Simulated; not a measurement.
# V_F (0) in a 64-atom cell of LiNbF6 (R-3)

Aim: the structure, spin and electronic states of V_F in LiNbF6 (R-3) with charge 0. The model is a cell of 64 host atoms with 1 F taken out.

Program: an electronic-structure code. Level of theory: plane-wave PAW DFT, PBEsol; relaxation and single points of a defect supercell. Results are calculated unless marked as measured.

### 1. Starting point

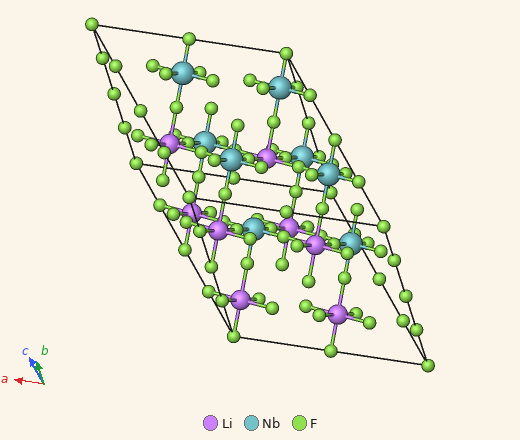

The cell as given, from a free direction (lithium purple, niobium teal, fluorine green). Bonds to atoms that aren't drawn are left out. Some periodic images of atoms are drawn too.

The cell holds 63 atoms: 8 Li, 8 Nb and 47 F. Its edges and angles: a = 11.121 Å, b = 11.121 Å, c = 11.121 Å, α = 60.0°, β = 60.0°, γ = 60.0°. It derives from LiNbF6 (space group R-3). Nearest the centre at fractional (0.379, 0.620, 0.622): Nb57 at 1.90 Å, Li25 at 2.03 Å, F54 at 2.69 Å, F47 at 2.69 Å, F21 at 2.69 Å, F12 at 2.69 Å, F31 at 2.87 Å, F30 at 2.87 Å.

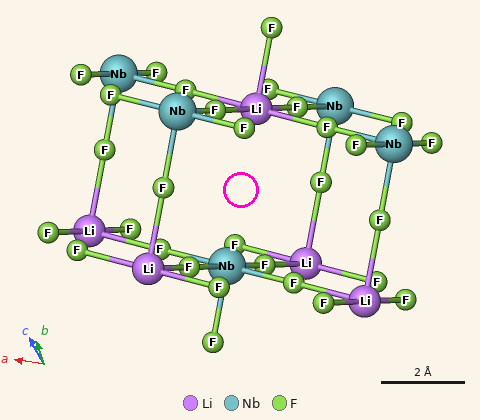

The atoms within 5 Å of the centre. A ring marks the centre wherever it is empty.

Structure file:

```xyz
63
Lattice="5.5583 3.2091 9.0824 -5.5583 3.2091 9.0824 0.0000 -6.4182 9.0824" Properties=species:S:1:pos:R:3 pbc="T T T"
Li    0.0000    0.0000    6.8118
Nb    0.0000    0.0000    0.0000
F    -1.4406   -0.8177    7.9843
F     0.0121    1.6565    7.9843
F     1.4285   -0.8388    7.9843
F     1.4406    0.8177    5.6393
F    -0.0121   -1.6565    5.6393
F    -1.4285    0.8388    5.6393
Li    0.0000   -3.2091   11.3530
Nb    0.0000   -3.2091    4.5412
F    -1.4406   -4.0268   12.5255
F     0.0121   -1.5526   12.5255
F     1.4285   -4.0478   12.5255
F     1.4406   -2.3914   10.1805
F    -0.0121   -4.8656   10.1805
F    -1.4285   -2.3703   10.1805
Li   -2.7791    1.6045   11.3530
Nb   -2.7791    1.6045    4.5412
F    -4.2198    0.7868   12.5255
F    -2.7670    3.2610   12.5255
F    -1.3507    0.7658   12.5255
F    -1.3385    2.4223   10.1805
F    -2.7913   -0.0519   10.1805
F    -4.2076    2.4433   10.1805
Li   -2.7791   -1.6045   15.8942
Nb   -2.7791   -1.6045    9.0824
F    -4.2198   -2.4223   17.0667
F    -2.7670    0.0519   17.0667
F    -1.3507   -2.4433   17.0667
F    -2.7913   -3.2610   14.7217
F    -4.2076   -0.7658   14.7217
Li    2.7791    1.6045   11.3530
Nb    2.7791    1.6045    4.5412
F     1.3385    0.7868   12.5255
F     2.7913    3.2610   12.5255
F     4.2076    0.7658   12.5255
F     4.2198    2.4223   10.1805
F     2.7670   -0.0519   10.1805
F     1.3507    2.4433   10.1805
Li    2.7791   -1.6045   15.8942
Nb    2.7791   -1.6045    9.0824
F     1.3385   -2.4223   17.0667
F     2.7913    0.0519   17.0667
F     4.2076   -2.4433   17.0667
F     4.2198   -0.7868   14.7217
F     2.7670   -3.2610   14.7217
F     1.3507   -0.7658   14.7217
Li    0.0000    3.2091   15.8942
Nb    0.0000    3.2091    9.0824
F    -1.4406    2.3914   17.0667
F     0.0121    4.8656   17.0667
F     1.4285    2.3703   17.0667
F     1.4406    4.0268   14.7217
F    -0.0121    1.5526   14.7217
F    -1.4285    4.0478   14.7217
Li    0.0000    0.0000   20.4355
Nb    0.0000    0.0000   13.6236
F    -1.4406   -0.8177   21.6080
F     0.0121    1.6565   21.6080
F     1.4285   -0.8388   21.6080
F     1.4406    0.8177   19.2629
F    -0.0121   -1.6565   19.2629
F    -1.4285    0.8388   19.2629
```

Screening for the image-charge correction: ε∞ = 2.11, ε0 = 6.37, from a response run on this crystal (DFPT, PBEsol) at that run's own cell.

The cell's shortest repeat is 11.1 Å.

The total moment is held at 1 μB.

### 2. Geometry, PBEsol

Each atom starts 0.05 Å or so off its site in a random direction. Forces are taken at one point at (¼, ¼, ¼). The electron count is odd, so at least one spin is unpaired; this run locks the moment at 1 μB.

q0_M1.relax/input.yaml

```yaml
crystal:
  lattice:
    - [2.77914158, 1.60453816, 4.54121163]
    - [-2.77914158, 1.60453816, 4.54121163]
    - [0.0, -3.20907626, 4.54121165]
  atoms:
    - { symbol: Li, position: [0.5, 0.5, 0.5] }
    - { symbol: Nb, position: [0.0, 0.0, 0.0] }
    - { symbol: F, position: [0.2419393, 0.76031231, 0.7559414] }
    - { symbol: F, position: [0.76031231, 0.7559414, 0.2419393] }
    - { symbol: F, position: [0.7559414, 0.2419393, 0.76031231] }
    - { symbol: F, position: [0.7580607, 0.23968769, 0.2440586] }
    - { symbol: F, position: [0.23968769, 0.2440586, 0.7580607] }
    - { symbol: F, position: [0.2440586, 0.7580607, 0.23968769] }
  supercell: [2, 2, 2]
  defects: [{ vacancy: 29 }]
basis:
  ecutwfc: 420
  xc_grid: 2
hamiltonian:
  xc: pbesol
kpoints:
  mp_grid: { grid: [1, 1, 1], shift: [0.25, 0.25, 0.25] }
magnetization:
  spin_polarized: true
  initial_magnetization: 1
  spin_locking: { lock_magnetization: hard }
scf:
  occupations: { method: fixed }
  max_iter: 80
output:
  forces: true
  charged_corrections: { epsilon: 2.11, static_epsilon: 6.37 }
relax:
  f_tol: 0.02
  max_steps: 80
  random_displacement: { amplitude: 0.05, seed: 7292 }
checkpoint:
  write: "../q0_M1.relax.run"
  compress: false
  write_wavefunctions: true
  write_every: 100000
```

On the command line:

```console
$ dft run input.yaml --threads 4 --pin off --max-ram 7536MiB --backend cpu --events-out ev --progress --plain --runs-dir out
```

Numbers of over 12 decimals in the logs are rounded to 6 here.

Output:

```text
[... repeated set-up lines and file paths are left out, and long positions are rounded to six places ...]
Engine: dft, aarch64-unknown-linux-gnu
Pseudopotentials: kind: paw
Pseudopotential: Li, paw, valence charge 3, recommended cutoff 420 eV (normal), Li.paw
Pseudopotential: Nb, paw, valence charge 13, recommended cutoff 420 eV (normal), Nb.paw
Pseudopotential: F, paw, valence charge 7, recommended cutoff 420 eV (normal), F.paw
Functional definition: PBEsol
  exchange = pbesol_x
  correlation = pbesol_c
Crystal: 63 atoms, lattice volume = 972.017 Å³
Basis set: ecut = 420 eV, 18907 PW (Γ), exchange–correlation on 150×150×150 points (8 copies of the dense FFT grid, shifted against one another)
Bands: 292, of which v1, the nominal top of the filled ones, is band 229 counted from 1 (228 counted from 0)
Symmetry: 1 space group operations
k-points: 1
Non-local potential: Li, projectors of the file, l = 0: 3, l = 1: 2, l = 2: 1
Non-local potential: Nb, projectors of the file, l = 0: 3, l = 1: 2, l = 2: 2, l = 3: 1
Non-local potential: F, projectors of the file, l = 0: 2, l = 1: 2, l = 2: 1
PAW form: soft (Blöchl's): semilocal exchange-correlation on the pseudo side does not see the compensation charge
PAW frozen core: Nb, regenerated for the run's functional, and the local potential with it (the file was generated under x = pbe(κ = 0.804, μ = 0.219515), c = pbe(β = 0.066725))
PAW frozen core: F, regenerated for the run's functional, and the local potential with it (the file was generated under x = pbe(κ = 0.804, μ = 0.219515), c = pbe(β = 0.066725))
PAW one-centre angular grid: Li, 110 points (default); XC on 64 Gauss nodes
PAW one-centre angular grid: Nb, 590 points (default); XC on 64 Gauss nodes
PAW one-centre angular grid: F, 110 points (default); XC on 64 Gauss nodes
Initial density: superposition of atomic densities (chi_scale 0.1, normalization cell, long waves kept (reshape's long-wave potential 0.22 eV rms))
Starting moments: Σ|m| = 1 μB on 63 of 63 sites
Initial wavefunctions: pseudopotential atomic-orbital guess
Functional: x = pbesol(κ = 0.804, μ = 0.123457), c = pbesol(β = 0.046)
SCF iter   1: F=—  HF=-75276.738178 eV  |F-HF|=—  |Δ(HF+E_count)|=         —  Δρ=2.99e-2 (↑2.99e-2 ↓2.67e-2)  dr2=3.05e1  dr2_m=3.83e-1  M=1.000 μB ∫|m|=1.098 μB  β_m=0.30  ethr=3.10e-3  ⟨swp⟩=5.0  Hψ=1720  notcnv=0  defer=114
preconditioner: auto → Resta (q_TF=auto, 2.406 Å⁻¹)  ε∞=3.6  [insulator: Δε(μ)=0.089 eV  Ē_g=14.371 eV  n_scr=258 (ndim 8)  ℏωp=23.1 eV  f_vac=0.211  ε∞_Penn≈3.6]
spin=Collinear: Resta preconditioning applied to the charge; magnetization (m = ρ↑ − ρ↓) channel mixes plain (no charge-response kernel on spin).
SCF iter   2: F=—  HF=-75272.348503 eV  |F-HF|=—  |Δ(HF+E_count)|=    4.39e0  Δρ=1.72e-2 (↑1.72e-2 ↓1.56e-2)  dr2=8.01e0  dr2_m=2.04e-1  M=1.000 μB ∫|m|=1.079 μB  β_m=0.42  ethr=3.10e-3  ⟨swp⟩=3.0  Hψ=1052  notcnv=0  defer=109
SCF iter   3: F=—  HF=-75271.604591 eV  |F-HF|=—  |Δ(HF+E_count)|=   7.44e-1  Δρ=1.72e-2 (↑1.72e-2 ↓7.54e-3)  dr2=8.44e0  dr2_m=5.12e-1  M=1.000 μB ∫|m|=1.136 μB  β_m=0.48  ethr=1.75e-3  ⟨swp⟩=2.5  Hψ=1326  notcnv=0  defer=110
SCF iter   4: F=—  HF=-75271.991101 eV  |F-HF|=—  |Δ(HF+E_count)|=   3.87e-1  Δρ=1.01e-2 (↑1.01e-2 ↓5.31e-3)  dr2=3.01e0  dr2_m=1.51e-1  M=1.000 μB ∫|m|=1.109 μB  β_m=0.44  ethr=1.75e-3  ⟨swp⟩=4.0  Hψ=1512  notcnv=0  defer=119
SCF iter   5: F=—  HF=-75271.849483 eV  |F-HF|=—  |Δ(HF+E_count)|=   1.42e-1  Δρ=8.25e-3 (↑8.25e-3 ↓2.70e-3)  dr2=1.62e0  dr2_m=1.29e-1  M=1.000 μB ∫|m|=1.116 μB  β_m=0.55  ethr=6.59e-4  ⟨swp⟩=2.5  Hψ=1000  notcnv=0  defer=118
SCF iter   6: F=—  HF=-75271.802908 eV  |F-HF|=—  |Δ(HF+E_count)|=   4.66e-2  Δρ=6.37e-3 (↑6.37e-3 ↓1.08e-3)  dr2=1.06e0  dr2_m=8.59e-2  M=1.000 μB ∫|m|=1.117 μB  β_m=0.67  ethr=3.54e-4  ⟨swp⟩=2.0  Hψ=479  notcnv=0  defer=121
SCF iter   7: F=—  HF=-75271.718934 eV  |F-HF|=—  |Δ(HF+E_count)|=   8.40e-2  Δρ=4.35e-3 (↑4.35e-3 ↓4.19e-4)  dr2=5.04e-1  dr2_m=4.23e-2  M=1.000 μB ∫|m|=1.104 μB  β_m=0.83  ethr=2.32e-4  ⟨swp⟩=2.0  Hψ=631  notcnv=0  defer=113
SCF iter   8: F=—  HF=-75271.665659 eV  |F-HF|=—  |Δ(HF+E_count)|=   5.33e-2  Δρ=1.31e-2 (↑1.31e-2 ↓6.02e-4)  dr2=4.22e0  dr2_m=3.85e-1  M=1.000 μB ∫|m|=1.139 μB  β_m=0.92  ethr=1.10e-4  ⟨swp⟩=2.5  Hψ=829  notcnv=0  defer=121  recentre
SCF iter   9: F=—  HF=-75271.671938 eV  |F-HF|=—  |Δ(HF+E_count)|=   6.28e-3  Δρ=3.38e-3 (↑3.38e-3 ↓8.46e-4)  dr2=2.86e-1  dr2_m=2.28e-2  M=1.000 μB ∫|m|=1.093 μB  β_m=0.73  ethr=1.10e-4  ⟨swp⟩=2.0  Hψ=547  notcnv=0  defer=120
SCF iter  10: F=—  HF=-75271.668258 eV  |F-HF|=—  |Δ(HF+E_count)|=   3.68e-3  Δρ=1.43e-2 (↑1.43e-2 ↓5.33e-4)  dr2=5.18e0  dr2_m=4.58e-1  M=1.000 μB ∫|m|=1.162 μB  β_m=0.87  ethr=6.25e-5  ⟨swp⟩=2.5  Hψ=689  notcnv=0  defer=118  recentre
SCF iter  11: F=—  HF=-75271.665386 eV  |F-HF|=—  |Δ(HF+E_count)|=   2.87e-3  Δρ=1.50e-2 (↑1.50e-2 ↓2.52e-4)  dr2=5.65e0  dr2_m=5.02e-1  M=1.000 μB ∫|m|=1.175 μB  β_m=0.80  ethr=6.25e-5  ⟨swp⟩=2.0  Hψ=590  notcnv=0  defer=119
SCF iter  12: F=—  HF=-75271.747940 eV  |F-HF|=—  |Δ(HF+E_count)|=   8.26e-2  Δρ=1.69e-2 (↑1.69e-2 ↓1.08e-3)  dr2=7.28e0  dr2_m=6.24e-1  M=1.000 μB ∫|m|=1.207 μB  β_m=0.36  ethr=6.25e-5  ⟨swp⟩=4.5  Hψ=1142  notcnv=0  defer=120
SCF iter  13: F=—  HF=-75271.618757 eV  |F-HF|=—  |Δ(HF+E_count)|=   1.29e-1  Δρ=2.32e-3 (↑2.32e-3 ↓4.93e-4)  dr2=1.15e-1  dr2_m=1.13e-2  M=1.000 μB ∫|m|=1.073 μB  β_m=0.41  ethr=6.25e-5  ⟨swp⟩=3.0  Hψ=747  notcnv=0  defer=121
SCF iter  14: F=—  HF=-75271.627697 eV  |F-HF|=—  |Δ(HF+E_count)|=   8.94e-3  Δρ=2.33e-3 (↑2.33e-3 ↓1.05e-4)  dr2=1.32e-1  dr2_m=1.19e-2  M=1.000 μB ∫|m|=1.079 μB  β_m=0.70  ethr=2.52e-5  ⟨swp⟩=2.5  Hψ=696  notcnv=0  defer=120
SCF iter  15: F=—  HF=-75271.611809 eV  |F-HF|=—  |Δ(HF+E_count)|=   1.59e-2  Δρ=1.13e-3 (↑1.13e-3 ↓1.40e-4)  dr2=2.46e-2  dr2_m=2.83e-3  M=1.000 μB ∫|m|=1.067 μB  β_m=0.85  ethr=2.52e-5  ⟨swp⟩=3.0  Hψ=751  notcnv=0  defer=121
SCF iter  16: F=—  HF=-75271.646825 eV  |F-HF|=—  |Δ(HF+E_count)|=   3.50e-2  Δρ=1.62e-2 (↑1.62e-2 ↓1.11e-4)  dr2=6.72e0  dr2_m=5.87e-1  M=1.000 μB ∫|m|=1.198 μB  β_m=0.49  ethr=5.37e-6  ⟨swp⟩=3.5  Hψ=1236  notcnv=0  defer=123  recentre
SCF iter  17: F=—  HF=-75271.617221 eV  |F-HF|=—  |Δ(HF+E_count)|=   2.96e-2  Δρ=1.73e-3 (↑1.73e-3 ↓3.98e-5)  dr2=7.53e-2  dr2_m=6.69e-3  M=1.000 μB ∫|m|=1.074 μB  β_m=0.74  ethr=5.37e-6  ⟨swp⟩=3.0  Hψ=1007  notcnv=0  defer=123
SCF iter  18: F=—  HF=-75271.613595 eV  |F-HF|=—  |Δ(HF+E_count)|=   3.63e-3  Δρ=1.37e-3 (↑1.37e-3 ↓4.12e-5)  dr2=4.71e-2  dr2_m=4.20e-3  M=1.000 μB ∫|m|=1.070 μB  β_m=0.80  ethr=5.37e-6  ⟨swp⟩=2.5  Hψ=491  notcnv=0  defer=116
[...]
SCF iter  20: F=—  HF=-75273.401762 eV  |F-HF|=—  |Δ(HF+E_count)|=   2.13e-5  Δρ=2.11e-4 (↑2.11e-4 ↓7.43e-6)  dr2=1.15e-3  dr2_m=9.98e-5  M=1.000 μB ∫|m|=1.073 μB  β_m=0.56  ethr=6.40e-7  ⟨swp⟩=1.0  Hψ=506  notcnv=0  defer=78
SCF iter  21: F=—  HF=-75273.401741 eV  |F-HF|=—  |Δ(HF+E_count)|=   2.08e-5  Δρ=1.61e-4 (↑1.61e-4 ↓7.71e-6)  dr2=6.59e-4  dr2_m=5.80e-5  M=1.000 μB ∫|m|=1.073 μB  β_m=0.63  ethr=2.51e-7  ⟨swp⟩=1.0  Hψ=506  notcnv=0  defer=78
SCF iter  22: F=—  HF=-75273.401747 eV  |F-HF|=—  |Δ(HF+E_count)|=   5.65e-6  Δρ=1.72e-4 (↑1.72e-4 ↓9.81e-6)  dr2=7.60e-4  dr2_m=6.54e-5  M=1.000 μB ∫|m|=1.073 μB  β_m=0.44  ethr=1.44e-7  ⟨swp⟩=1.0  Hψ=506  notcnv=0  defer=78
SCF iter  23: F=—  HF=-75273.401742 eV  |F-HF|=—  |Δ(HF+E_count)|=   4.63e-6  Δρ=2.68e-4 (↑2.68e-4 ↓3.69e-6)  dr2=1.88e-3  dr2_m=1.60e-4  M=1.000 μB ∫|m|=1.073 μB  β_m=0.43  ethr=1.44e-7  ⟨swp⟩=1.0  Hψ=506  notcnv=0  defer=78  recentre
SCF iter  24: F=—  HF=-75273.401738 eV  |F-HF|=—  |Δ(HF+E_count)|=   4.52e-6  Δρ=4.85e-5 (↑4.85e-5 ↓3.81e-6)  dr2=5.86e-5  dr2_m=5.14e-6  M=1.000 μB ∫|m|=1.073 μB  β_m=0.36  ethr=1.44e-7  ⟨swp⟩=1.0  Hψ=506  notcnv=0  defer=78
SCF iter  25: F=—  HF=-75273.403198 eV  |F-HF|=—  |Δ(HF+E_count)|=   1.46e-3  Δρ=1.64e-5 (↑1.64e-5 ↓1.33e-6)  dr2=7.07e-6  dr2_m=6.14e-7  M=1.000 μB ∫|m|=1.073 μB  β_m=0.34  ethr=1.28e-8  ⟨swp⟩=1.0  Hψ=506  notcnv=0  defer=78
SCF iter  26: F=—  HF=-75273.403198 eV  |F-HF|=—  |Δ(HF+E_count)|=   8.06e-9  Δρ=2.93e-5 (↑2.93e-5 ↓1.12e-6)  dr2=2.21e-5  dr2_m=1.89e-6  M=1.000 μB ∫|m|=1.073 μB  β_m=0.24  ethr=1.55e-9  ⟨swp⟩=1.0  Hψ=506  notcnv=0  defer=78  recentre
SCF iter  27: F=—  HF=-75273.403198 eV  |F-HF|=—  |Δ(HF+E_count)|=   6.42e-8  Δρ=1.30e-5 (↑1.30e-5 ↓6.29e-7)  dr2=4.46e-6  dr2_m=3.78e-7  M=1.000 μB ∫|m|=1.073 μB  β_m=0.19  ethr=1.55e-9  ⟨swp⟩=1.0  Hψ=506  notcnv=0  defer=78
SCF iter  28: F=—  HF=-75273.403198 eV  |F-HF|=—  |Δ(HF+E_count)|=   1.13e-8  Δρ=2.06e-6 (↑2.06e-6 ↓4.30e-7)  dr2=1.09e-7  dr2_m=9.64e-9  M=1.000 μB ∫|m|=1.073 μB  β_m=0.27  ethr=9.77e-10  ⟨swp⟩=1.0  Hψ=506  notcnv=0  defer=78
iter 29 did not close the SCF: its close was put off for a magnetic moment that had not settled (scf_convergence_deferred on its scf_iter line)
SCF iter  29: F=-75273.403198 eV  HF=-75273.403198 eV  |F-HF|=7.63e-8  |Δ(HF+E_count)|=  2.91e-11  Δρ=1.87e-6 (↑1.87e-6 ↓2.70e-7)  dr2=8.93e-8  dr2_m=7.76e-9  M=1.000 μB ∫|m|=1.073 μB  β_m=0.30  ethr=2.19e-11  ⟨swp⟩=2.5  Hψ=1050  notcnv=0
iter 30 did not close the SCF: its close was put off for a magnetic moment that had not settled (scf_convergence_deferred on its scf_iter line)
SCF iter  30: F=-75273.403198 eV  HF=-75273.403198 eV  |F-HF|=1.19e-8  |Δ(HF+E_count)|=  1.16e-10  Δρ=7.66e-7 (↑7.66e-7 ↓1.40e-7)  dr2=1.42e-8  dr2_m=1.32e-9  M=1.000 μB ∫|m|=1.073 μB  β_m=0.33  ethr=1.95e-11  ⟨swp⟩=1.5  Hψ=1101  notcnv=0
iter 31 did not close the SCF: its close was put off for a magnetic moment that had not settled (scf_convergence_deferred on its scf_iter line)
SCF iter  31: F=-75273.403198 eV  HF=-75273.403198 eV  |F-HF|=3.96e-8  |Δ(HF+E_count)|=  2.33e-10  Δρ=1.34e-6 (↑1.34e-6 ↓8.76e-8)  dr2=4.58e-8  dr2_m=4.06e-9  M=1.000 μB ∫|m|=1.073 μB  β_m=0.28  ethr=3.11e-12  ⟨swp⟩=1.0  Hψ=1098  notcnv=0  recentre
SCF iter  32: F=-75273.403198 eV  HF=-75273.403198 eV  |F-HF|=1.02e-10  |Δ(HF+E_count)|=  1.31e-10  Δρ=1.14e-7 (↑1.14e-7 ↓5.19e-8)  dr2=2.09e-10  dr2_m=3.50e-11  M=1.000 μB ∫|m|=1.073 μB  ethr=3.11e-12  ⟨swp⟩=1.0  Hψ=1098  notcnv=0
SCF 11 converged in 32 iterations: F = -75273.403198 eV  dr2 = 2.09e-10
relax step  11: F+E_penalty+E_count = -75273.40319806 eV  Δ(F+E_penalty+E_count) = -4.754e-4 eV  max|allowed force component| = 9.982e-3 eV/Å  Δτ_max = 0.0302 Å  (32 SCF iters, accepted)
NSCF: frozen V_eff on 1 k-points
the band table was solved once a step of the walk had ended and its energy, with any forces and stress, was formed, with the checks that follow a solve (2277 applications of the Hamiltonian). They found nothing against the state; [...]
SCF converged after 32 iterations
Stability checked in part: among states of this total moment the steps that led to this state did not find it unstable. No probe was made; neither looks for a lower state of another moment (fixed_total_moment; see scf.lower_state_search)
Magnetization: 1.0000 μB (229.0000 up, 228.0000 down)
Absolute magnetization: 1.0774 μB (∫|ρ↑−ρ↓|, with the PAW one-centre terms)
Spin contamination: 0.0017 ħ² per cell (⟨S²⟩ above its minimum at these occupations)
Per-site moments (μB) at R_I (Å): [(-5.443443502339301e-6, 0.835941), (0.037553, 0.782265), (0.000307456, 0.784618), [... 60 left out ...]
Free energy (F): -75273.403198 eV
Harris-Foulkes:  -75273.403198 eV  (|F-HF|=1.02e-10)
Internal energy: -75273.403198 eV  (E = F + TS)
E sigma→0 (E₀):  -75273.403198 eV
Fermi energy:    4.333921 (↑ 4.333921, ↓ -1.087642) eV
--- Per-component energies (eV) ---
  E_band       = -5696.332182
  E_kinetic    = 12976.505834
  E_local      = -48395.308576  (includes V_loc(G=0)·N_el)
  E_nonlocal   = 4121.519885
  E_hartree    = 18089.236987
  E_xc         = -5154.465679
  E_vxc        = -6544.671241  (∫ρ·V_xc dr)
  E_paw        = -33381.208603  (= ΣΔE_a)
  E_vpaw       = -4032.947966  (= ΣTr[D̂ρ^β])
  E_aug_tail   = 0.096035  (compensation charges beyond the density's cutoff)
  E_ewald      = -23533.283557
  E_core_change = 3.504475  (= ΣΔE_core)
  E_smearing   = -0.000000  (= −TS)
  E_closure    = -0.000000  (closes the sum)
  Σ components = -75273.403198   (vs F -75273.403198, Δ=0.00e0)
--- Forces (eV/Å), atoms counted from 1 ---
  atom   1  Li    -0.00004508    -0.00000489    -0.00020290
  atom   2  Nb    -0.00235413     0.00061560    -0.00038451
  [... 9 atoms left out ...]
  atom  12  F      0.00129659    -0.00053374    -0.00296058
  [... 8 atoms left out ...]
  atom  21  F     -0.00170246    -0.00146333    -0.00140528
  [... 3 atoms left out ...]
  atom  25  Li    -0.00166785    -0.00102775     0.00209269
  [... 2 atoms left out ...]
  atom  28  F     -0.00034307     0.00031091     0.00091118
  atom  29  F      0.00078005    -0.00249714     0.00290622
  atom  30  F     -0.00084463    -0.00020306     0.00094313
  atom  31  F      0.00296967     0.00056308    -0.00144969
  [... 15 atoms left out ...]
  atom  47  F      0.00831182    -0.00507801     0.00321937
  [... 6 atoms left out ...]
  atom  54  F      0.00136981     0.00204784    -0.00048888
  [... 2 atoms left out ...]
  atom  57  Nb    -0.00816632     0.00746620    -0.00183693
  [... 6 atoms left out ...]
  max |Σ_I F_I| component: 4.22e-6 eV/Å
--- Band table (eV) ---
  k-point 0 ↑: bands = ["-54.5957", "-54.5771", "-54.5634", "-54.5625", [... 284 left out ...] "12.1288", "12.3423", "12.4020", "12.4971"]
  k-point 0 ↓: bands = ["-54.5743", "-54.5684", "-54.5506", "-54.5314", [... 284 left out ...] "12.1418", "12.3496", "12.4224", "12.5107"]
--- Relaxed structure (11 steps of the walk, 11 accepted, 0 SCFs on fresh bases) ---
  F+E_penalty+E_count = -75273.40319806 eV   max|allowed force component| = 9.982e-3 eV/Å
  atoms:
    - { symbol: Li, position: [0.250979, 0.248975, 0.249374] }
    - { symbol: Nb, position: [-0.002459, 0.002495, 0.003778] }
    [... 9 atoms left out ...]
    - { symbol: F, position: [0.391983, 0.360061, 0.605436] }
    [... 8 atoms left out ...]
    - { symbol: F, position: [0.352258, 0.643797, 0.427821] }
    [... 3 atoms left out ...]
    - { symbol: Li, position: [0.236546, 0.764655, 0.764317] }
    [... 2 atoms left out ...]
    - { symbol: F, position: [0.387080, 0.857658, 0.614135] }
    - { symbol: F, position: [0.374375, 0.626516, 0.887489] }
    - { symbol: F, position: [0.138382, 0.617867, 0.863250] }
    - { symbol: F, position: [0.120022, 0.879812, 0.619795] }
    [... 15 atoms left out ...]
    - { symbol: F, position: [0.574186, 0.422185, 0.641334] }
    [... 6 atoms left out ...]
    - { symbol: F, position: [0.632118, 0.615009, 0.365006] }
    [... 2 atoms left out ...]
    - { symbol: Nb, position: [0.511485, 0.488050, 0.484751] }
    [... 6 atoms left out ...]
```

The job ended after 13 min (4 threads of Arm Neoverse V1, shared host; peak memory 3.1 GiB; 52 min of CPU time).

(Continued in part 2 of 2.)

[Logs are printed without paths, hosts, clocks, repeated set-up lines and the standing remarks that a program may print on its own settings, such as how far it seeks lower states.]

[Hosts, paths, dates, database ids (printed as entryN), source tags and the programs' standing remarks are cut or masked in the printed files.]

[A defect's name tells the site on which it was built; relaxed atoms can leave that site.]

[For some hosts the program warned that the k-mesh of the response run may be too coarse for force constants and the static dielectric constant; such warnings are not shown here.]
